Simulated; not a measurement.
**C: single-point calculation**

The run: single-point calculation of C (P6₃/mmc, 4 atoms in the cell). Method and program: DFT, PBE, dispersion d3bj, plane waves, PAW, no spin polarisation.

The structure derives from an entry of the Crystallography Open Database. Some settings of this run were made unusual or wrong on purpose. Figures and captions count atoms from 1; the log counts them from 0 in places.

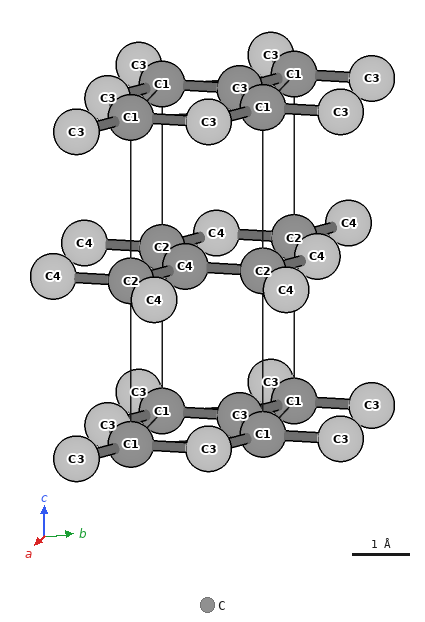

Figure 1. The structure as given in the input (ball-and-stick view of the cell of the calculation, seen slightly off an axis; neighbours outside the cell are drawn fainter; atoms are numbered from 1 in the order of the input). Near neighbours in the crystal (not all of them lie inside the picture): C has 3 C at 1.42 Å.

### The input
```yaml
crystal:
  lattice:
    - [2.451529658, 0.0, 0.0]
    - [-1.225764829, 2.123086962, 0.0]
    - [0.0, 0.0, 5.99506582]
  atoms:
    - { symbol: C, position: [0.0, 0.0, 0.0025] }
    - { symbol: C, position: [0.0, 0.0, 0.5025] }
    - { symbol: C, position: [0.3333333333, 0.6666666667, 0.0025] }
    - { symbol: C, position: [0.6666666667, 0.3333333333, 0.5025] }
basis:
  ecutwfc: 420
kpoints:
  mp_grid: { grid: [18, 18, 6] }
hamiltonian:
  xc: pbe
  dispersion: d3bj
scf:
  occupations: { method: fixed }
  max_iter: 60
output:
  forces: true
  eigenvalues: true
  stress: true
```

Launched with:
```bash
dft run input.yaml --threads 1 --pin off --max-ram 2560MiB --backend cpu --events-out ev --progress --plain --runs-dir out
```

### The program's output
```
Engine: dft, x86_64-unknown-linux-gnu
Pseudopotentials: kind: paw
Pseudopotential: C, paw, valence charge 4, recommended cutoff 420 eV (normal), C.paw
Functional definition: PBE
  parameter kappa = 0.804
  parameter beta = 0.06672455060314922
  exchange = pbe_x(kappa = kappa, mu = beta*pi^2/3)
  correlation = pbe_c(beta = beta)
Crystal: 4 atoms, lattice volume = 31.203 Å³
Basis set: ecut = 420 eV, 591 PW (Γ), exchange–correlation on 36×36×90 points (8 copies of the dense FFT grid, shifted against one another)
Bands: 12, of which v1, the nominal top of the filled ones, is band 8 counted from 1 (7 counted from 0)
Symmetry: 24 space group operations
Space group: P63/mmc (ITA 194), of the structure as read, at distance tolerance 3.1e-5 Å
k-points: 148 of 1944
Non-local potential: C, projectors of the file, l = 0: 2, l = 1: 2, l = 2: 1
PAW form: soft (Blöchl's): semilocal exchange-correlation on the pseudo side does not see the compensation charge
PAW one-centre angular grid: C, 110 points (default); XC on 64 Gauss nodes
Initial density: superposition of atomic densities (neutral atoms: chi_scale 0, normalization atom), corrected by the library's trained network
Initial wavefunctions: pseudopotential atomic-orbital guess
Functional: x = pbe(κ = 0.804, μ = 0.2195149727645171), c = pbe(β = 0.06672455060314922)
SCF iter   1: F=—  HF=-1004.253671 eV  |F-HF|=—  |Δ(HF+E_count)|=         —  Δρ=3.14e-3  dr2=1.80e-3  ethr=1.77e-3  ⟨swp⟩=4.5  Hψ=8398  notcnv=0  defer=196
preconditioner: auto → none  [insulator: Δε(μ)=0.024 eV  Ē_g=16.034 eV  n_scr=4 (ndim 8)  ℏωp=26.6 eV  f_vac=0.000  ε∞_Penn≈3.8]
SCF iter   2: F=—  HF=-1004.254924 eV  |F-HF|=—  |Δ(HF+E_count)|=   1.25e-3  Δρ=1.39e-3  dr2=2.83e-4  ethr=1.13e-5  ⟨swp⟩=2.1  Hψ=4261  notcnv=0  defer=291
SCF iter   3: F=—  HF=-1004.255278 eV  |F-HF|=—  |Δ(HF+E_count)|=   3.53e-4  Δρ=7.01e-4  dr2=6.04e-5  ethr=1.77e-6  ⟨swp⟩=2.1  Hψ=3177  notcnv=0  defer=291
SCF iter   4: F=—  HF=-1004.255459 eV  |F-HF|=—  |Δ(HF+E_count)|=   1.81e-4  Δρ=9.80e-5  dr2=1.48e-6  ethr=3.78e-7  ⟨swp⟩=2.0  Hψ=3182  notcnv=0  defer=273
iter 5 did not close the SCF: its close was put off for the readings that it lacked (scf_convergence_deferred on its scf_iter line)
SCF iter   5: F=-1004.255463 eV  HF=-1004.255463 eV  |F-HF|=1.30e-8  |Δ(HF+E_count)|=   4.81e-6  Δρ=1.15e-5  dr2=2.69e-8  ethr=9.23e-9  ⟨swp⟩=2.1  Hψ=2912  notcnv=0  defer=289
SCF iter   6: F=-1004.255463 eV  HF=-1004.255463 eV  |F-HF|=1.90e-9  |Δ(HF+E_count)|=   1.52e-8  Δρ=2.61e-6  dr2=1.03e-9  ethr=1.68e-10  ⟨swp⟩=5.3  Hψ=9491  notcnv=0
WARN: a fill by count may have filled part of one level: at k-index 144 the highest filled band, 8.342534 eV, and the lowest empty band, 8.342534 eV, stand 1.243e-14 eV apart, within the solve's uncertainty, 3.162e-4 eV. If they are one level, whatever splits it, however little, can move the result. A smearing (`scf.occupations.method` with a `width`) well over the split that the run's distortions make, where the deck can take one, can fill the level evenly. On an open shell (a free atom, a radical) an even fill, a smearing's or one that the run's symmetry operations hold, can lie tenths of an eV above a state that splits the level, and an energy difference taken against it is then off by as much. To look for that state on an open shell, re-run with `crystal.symmetry.detect: false`, without `crystal.symmetry.time_reversal: true` (on a non-collinear deck from a starting moment too), where the deck allows it, and compare the energies; that run can end on one of several states, or fail to converge. If the gap is true, a tighter SCF threshold (`scf.convergence.dr2_threshold`, or `saddle.dr2_threshold`, `phonons.dr2_threshold` by `fd` or `hamiltonian.hubbard.lr.dr2_threshold` where that key governs the SCF) lowers that uncertainty; where it stays it is the eigensolver's: a larger `scf.n_extra_bands` or, on support functions, `scf.eigensolver.kind: davidson` lowers it. See `scf.occupations.method`, Limitations, in the input reference
SCF 1 converged in 6 iterations: F = -1004.255463 eV  dr2 = 1.03e-9
  greatest PAW one-centre occupation: 0.677 electrons in one spin orbital (limit 2), on the C atom at site 1 (counted from 0), in its partial waves of l = 0
SCF converged after 6 iterations
Free energy (F): -1004.255463 eV
Harris-Foulkes:  -1004.255463 eV  (|F-HF|=1.90e-9)
Internal energy: -1004.255463 eV  (E = F + TS)
E sigma→0 (E₀):  -1004.255463 eV
Fermi energy:    8.425830 eV
--- Per-component energies (eV) ---
  E_band       = -11.740378
  E_kinetic    = 366.567821
  E_local      = -504.930212  (includes V_loc(G=0)·N_el)
  E_nonlocal   = 109.800534
  E_hartree    = 141.654143
  E_xc         = -192.934510
  E_vxc        = -239.005632  (∫ρ·V_xc dr)
  E_paw        = -397.596122  (= ΣΔE_a)
  E_vpaw       = -27.481618  (= ΣTr[D̂ρ^β])
  E_aug_tail   = 0.000030  (compensation charges beyond the density's cutoff)
  E_ewald      = -526.105996
  E_disp       = -0.711152  (pairwise vdW)
  E_smearing   = -0.000000  (= −TS)
  E_closure    = 0.000000  (closes the sum)
  Σ components = -1004.255463   (vs F -1004.255463, Δ=0.00e0)
--- Forces (eV/Å), atoms counted from 1 ---
  atom   1  C      0.00000000     0.00000000     0.00000000
  atom   2  C      0.00000000    -0.00000000     0.00000000
  atom   3  C     -0.00000000    -0.00000000     0.00000000
  atom   4  C     -0.00000000     0.00000000     0.00000000
  max |Σ_I F_I| component: 2.22e-16 eV/Å
--- Stress (GPa, compression-positive) ---
        7.911708       0.000000       0.000000
       -0.000000       7.911708       0.000000
        0.000000       0.000000       7.916000
  P = ⅓ Tr σ = 7.9131 GPa (79.131 kbar)
--- Band table (eV; the first three rows and the last of 148) ---
  k-point 0: bands = ["-11.5213", "-10.8462", "-0.7549", "2.5835", "5.4325", "5.4325", "5.4872", "5.4872", "13.8871", "16.8685", "16.8685", "16.9970"]
  k-point 1: bands = ["-11.4813", "-10.8977", "-0.5690", "2.2945", "5.4362", "5.4362", "5.4838", "5.4838", "14.3804", "16.8765", "16.8765", "16.9893"]
  k-point 2: bands = ["-11.3688", "-11.0331", "-0.0453", "1.5788", "5.4461", "5.4461", "5.4732", "5.4732", "15.7002", "16.8983", "16.8983", "16.9636"]
  k-point 147: bands = ["-4.1881", "-4.1881", "-4.1669", "-4.1669", "-2.2194", "-2.2194", "8.4068", "8.4068", "8.4540", "8.4540", "18.5940", "18.5940"]
```

### What the run reported

- outcome: converged
- space group (tolerance 0.01 Å): P6₃/mmc (194)
- electrons treated: 16
- free energy: −1004.2555 eV
- Fermi energy: 8.426 eV
- gap on the k-point mesh: none (metallic)
- pressure: 7.91 GPa
- largest force (length of the vector): under 0.001 eV/Å
- hardware: 1 thread of Intel Xeon @ 2.70GHz, 189 GiB of memory available, shared host
- wall time: 3.6 s
- peak memory: 0.33 GiB

### Remarks

This input holds a deliberate fault: fixed occupations whatever the gap (`scf.occupations`). The run converged; whether the setting changed the result can't be told without a sound run beside it. Notes on the run: filled and empty bands overlap.
